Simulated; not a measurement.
Single-point calculation of SiC

SiC (4 atoms in the cell), computed with DFT, PBE, plane waves, PAW, no spin polarisation.

The structure derives from a Materials Project entry. The geometry comes from this level: r2SCAN (a point of a series of volumes). It belongs to a series of runs on one base structure; here: volume +8%.

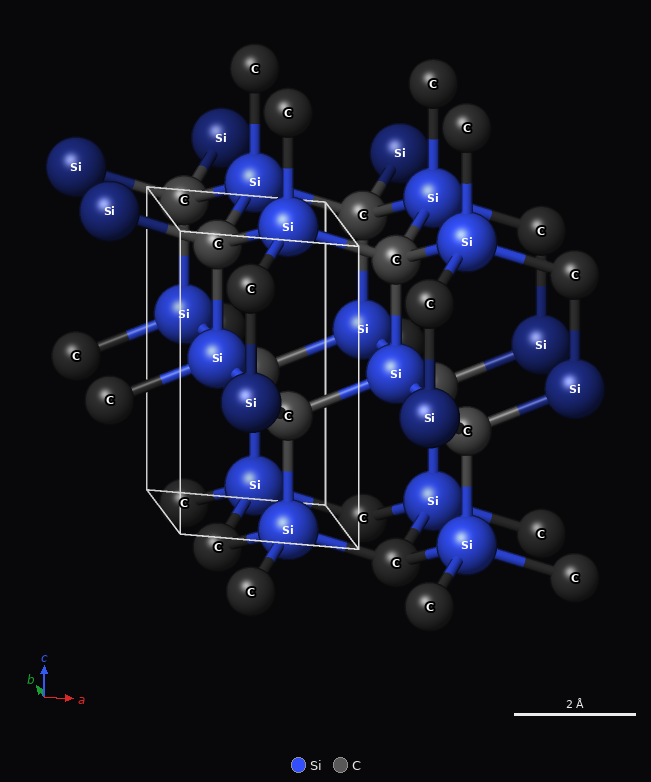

**Figure 1.** The structure as given in the input (ball-and-stick view of the cell of the calculation, repeated 2 × 2 × 1, seen at an oblique angle; neighbours outside the cell are drawn fainter). Near neighbours in the crystal (not all of them lie inside the picture): Si has 4 C at 1.93 to 1.95 Å; C has 4 Si at 1.93 to 1.95 Å.

Input
```yaml
crystal:
  lattice:
    - [3.1552712933, 0.0, 0.0]
    - [-1.5776356467, 2.7325450958, 0.0]
    - [0.0, 0.0, 5.1792866897]
  atoms:
    - { symbol: Si, position: [0.3333333333, 0.6666666667, 0.4995917774] }
    - { symbol: Si, position: [0.6666666667, 0.3333333333, 0.9995917774] }
    - { symbol: C, position: [0.3333333333, 0.6666666667, 0.8754082226] }
    - { symbol: C, position: [0.6666666667, 0.3333333333, 0.3754082226] }
kpoints:
  mp_grid: { grid: [6, 6, 2] }
hamiltonian:
  xc: pbe
scf:
  occupations: { method: fermi_dirac, width: 0.02 }
  n_extra_bands: 5
output:
  forces: true
  stress: true
  eigenvalues: true
basis:
  ecutwfc: 260
```

Run as:
```bash
dft run input.yaml --threads 2 --pin off --max-ram 2764MiB --backend cpu --events-out ev --progress --plain --runs-dir out
```

Log
```
Warning: basis.ecutwfc = 260 eV is below the records' recommended 420 eV, and the density's cutoff is lower with it unless basis.ecutrho_ratio is high enough to keep the records' density cutoff: compare with a run at a higher cutoff
scf.n_extra_bands = 5 over 8 filled bands (N_el = 16.0): the run solves 13 bands
Engine: dft, aarch64-unknown-linux-gnu
Pseudopotentials: kind: paw
Pseudopotential: Si, paw, valence charge 4, recommended cutoff 420 eV (normal), Si.paw
Pseudopotential: C, paw, valence charge 4, recommended cutoff 420 eV (normal), C.paw
Functional definition: PBE
  parameter kappa = 0.804
  parameter beta = 0.06672455060314922
  exchange = pbe_x(kappa = kappa, mu = beta*pi^2/3)
  correlation = pbe_c(beta = beta)
Crystal: 4 atoms, lattice volume = 44.655 Å³
Basis set: ecut = 260 eV, 391 PW (Γ), exchange–correlation on 36×36×60 points (8 copies of the dense FFT grid, shifted against one another)
Bands: 13, of which v1, the nominal top of the filled ones, is band 8 counted from 1 (7 counted from 0)
Symmetry: 12 space group operations
Space group: P63mc (ITA 186), of the structure as read, at distance tolerance 3.5e-5 Å
k-points: 14 of 72
Non-local potential: Si, projectors of the file, l = 0: 2, l = 1: 2, l = 2: 2
Non-local potential: C, projectors of the file, l = 0: 2, l = 1: 2, l = 2: 1
PAW form: soft (Blöchl's): semilocal exchange-correlation on the pseudo side does not see the compensation charge
PAW one-centre angular grid: Si, 110 points (default); XC on 64 Gauss nodes
PAW one-centre angular grid: C, 110 points (default); XC on 64 Gauss nodes
Initial density: superposition of atomic densities (neutral atoms: chi_scale 0, normalization atom), corrected by the library's trained network
Initial wavefunctions: pseudopotential atomic-orbital guess
Functional: x = pbe(κ = 0.804, μ = 0.2195149727645171), c = pbe(β = 0.06672455060314922)
SCF iter   1: F=—  HF=-1773.420096 eV  |F-HF|=—  |Δ(HF+E_count)|=         —  Δρ=1.50e-2  dr2=5.11e-2  ethr=1.77e-3  ⟨swp⟩=5.9  Hψ=1212  notcnv=0
preconditioner: auto → none  [insulator: Δε(μ)=2.210 eV  Ē_g=11.938 eV  σ=0.020 eV  W_gap=1.00  n_scr=2 (ndim 8)  ℏωp=22.2 eV  f_vac=0.000  D(μ)=0.00/eV (n_scr^D=0)  ε∞_Penn≈4.5]
SCF iter   2: F=—  HF=-1773.414961 eV  |F-HF|=—  |Δ(HF+E_count)|=   5.13e-3  Δρ=5.94e-3  dr2=3.52e-3  ethr=3.19e-4  ⟨swp⟩=3.0  Hψ=442  notcnv=0  defer=10
SCF iter   3: F=—  HF=-1773.417609 eV  |F-HF|=—  |Δ(HF+E_count)|=   2.65e-3  Δρ=1.65e-3  dr2=2.15e-4  ethr=2.20e-5  ⟨swp⟩=2.9  Hψ=333  notcnv=0  defer=14
SCF iter   4: F=—  HF=-1773.417969 eV  |F-HF|=—  |Δ(HF+E_count)|=   3.60e-4  Δρ=8.48e-5  dr2=1.15e-6  ethr=1.34e-6  ⟨swp⟩=2.0  Hψ=280  notcnv=0  defer=14
SCF iter   5: F=—  HF=-1773.417956 eV  |F-HF|=—  |Δ(HF+E_count)|=   1.32e-5  Δρ=1.31e-5  dr2=5.41e-8  ethr=7.17e-9  ⟨swp⟩=2.0  Hψ=280  notcnv=0  defer=14
SCF iter   6: F=-1773.417956 eV  HF=-1773.417956 eV  |F-HF|=3.21e-10  |Δ(HF+E_count)|=   2.87e-9  Δρ=2.97e-6  dr2=2.51e-9  ethr=3.38e-10  ⟨swp⟩=5.8  Hψ=846  notcnv=0
SCF 1 converged in 6 iterations: F = -1773.417956 eV  dr2 = 2.51e-9
  greatest PAW one-centre occupation: 0.635 electrons in one spin orbital (limit 2), on the C atom at site 3 (counted from 0), in its partial waves of l = 0
```

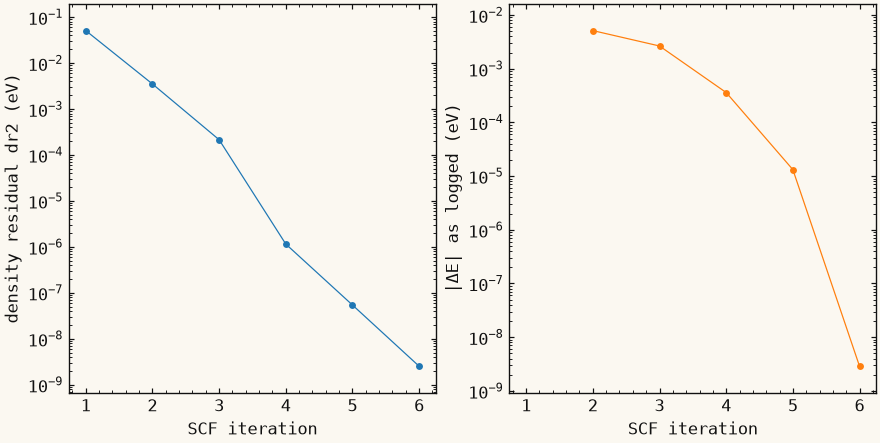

**Figure 2.** Convergence of the self-consistent field: density residual dr2 and size of the energy change against the SCF iteration. The residual falls at every step.

```
SCF converged after 6 iterations
Free energy (F): -1773.417956 eV
Harris-Foulkes:  -1773.417956 eV  (|F-HF|=3.21e-10)
Internal energy: -1773.417956 eV  (E = F + TS)
E sigma→0 (E₀):  -1773.417956 eV
Fermi energy:    9.965772 eV
--- Per-component energies (eV) ---
  E_band       = 45.796395
  E_kinetic    = 264.680217
  E_local      = -216.896882  (includes V_loc(G=0)·N_el)
  E_nonlocal   = 98.916045
  E_hartree    = 65.937898
  E_xc         = -209.130065
  E_vxc        = -216.296788  (∫ρ·V_xc dr)
  E_paw        = -1222.424242  (= ΣΔE_a)
  E_vpaw       = -16.482776  (= ΣTr[D̂ρ^β])
  E_aug_tail   = 0.000295  (compensation charges beyond the density's cutoff)
  E_ewald      = -554.501222
  E_smearing   = -0.000000  (= −TS)
  E_closure    = 0.000000  (closes the sum)
  Σ components = -1773.417956   (vs F -1773.417956, Δ=0.00e0)
--- Forces (eV/Å), atoms counted from 1 ---
  atom   1  Si     0.00000000    -0.00000000    -0.04913881
  atom   2  Si    -0.00000000     0.00000000    -0.04913881
  atom   3  C      0.00000000    -0.00000000     0.04913906
  atom   4  C     -0.00000000     0.00000000     0.04913906
  max |Σ_I F_I| component: 5.08e-7 eV/Å
--- Stress (GPa, compression-positive) ---
      -10.532987      -0.000000       0.000000
       -0.000000     -10.532987       0.000000
       -0.000000      -0.000000      -9.576017
  P = ⅓ Tr σ = -10.2140 GPa (-102.140 kbar)
--- Band table (eV; the first three rows and the last of 14) ---
  k-point 0: bands = ["-6.3119", "-3.0394", "0.4231", "7.4523", "7.4523", "8.6869", "8.8059", "8.8059", "12.8414", "13.9978", "14.9745", "14.9745", "15.8663"]
  k-point 1: bands = ["-5.1949", "-5.1949", "4.3768", "4.3768", "8.0388", "8.0388", "8.0388", "8.0388", "13.9140", "13.9140", "15.6869", "15.6869", "15.6869"]
  k-point 2: bands = ["-5.8632", "-2.6609", "0.8172", "5.3462", "6.8078", "7.1350", "8.3056", "8.4823", "13.2092", "14.7232", "15.3393", "15.5229", "15.7028"]
  k-point 13: bands = ["-1.9010", "-1.9010", "1.1800", "1.1800", "3.4460", "3.4460", "7.0170", "7.0170", "13.3858", "13.3858", "14.6145", "14.6145", "18.3411"]
```

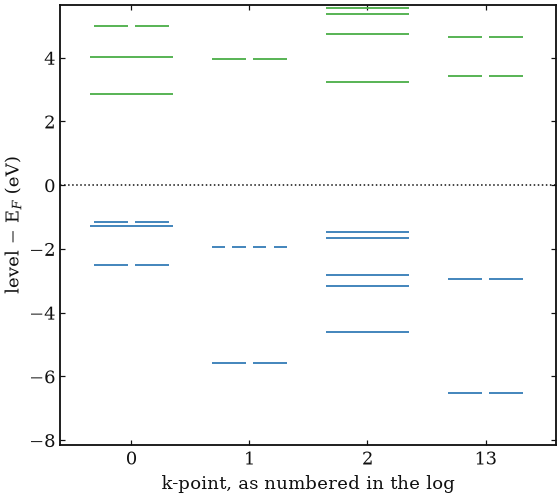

**Figure 3.** Kohn–Sham levels near the Fermi level (dotted) at the few k-points that the log prints; levels within 0.02 eV of each other stand side by side. Among these points the highest filled and lowest empty levels are 4.04 eV apart; the gap on the full mesh, 2.32 eV, has an edge at a point that isn't printed.

Key numbers

```json
{"quantity": "outcome", "value": "converged"}
{"quantity": "space group (tolerance 0.01 Å)", "value": "P6₃mc (186)"}
{"quantity": "electrons treated", "value": "16"}
{"quantity": "free energy", "value": "−1773.4180 eV"}
{"quantity": "Fermi energy", "value": "9.966 eV"}
{"quantity": "gap on the k-point mesh", "value": "2.32 eV"}
{"quantity": "pressure", "value": "−10.21 GPa"}
{"quantity": "largest force (length of the vector)", "value": "0.049 eV/Å"}
{"quantity": "hardware", "value": "2 threads of Arm Neoverse V1, 24 GiB of memory available, shared host"}
{"quantity": "peak memory", "value": "0.24 GiB"}
```

Warnings of the run: the cutoff is below the recommended one.

Run time: the PBE single point behind this (4 atoms in its input) took 0.43 s of wall time on 2 threads of Arm Neoverse V1. The machine was shared with other jobs. The program was a development build.
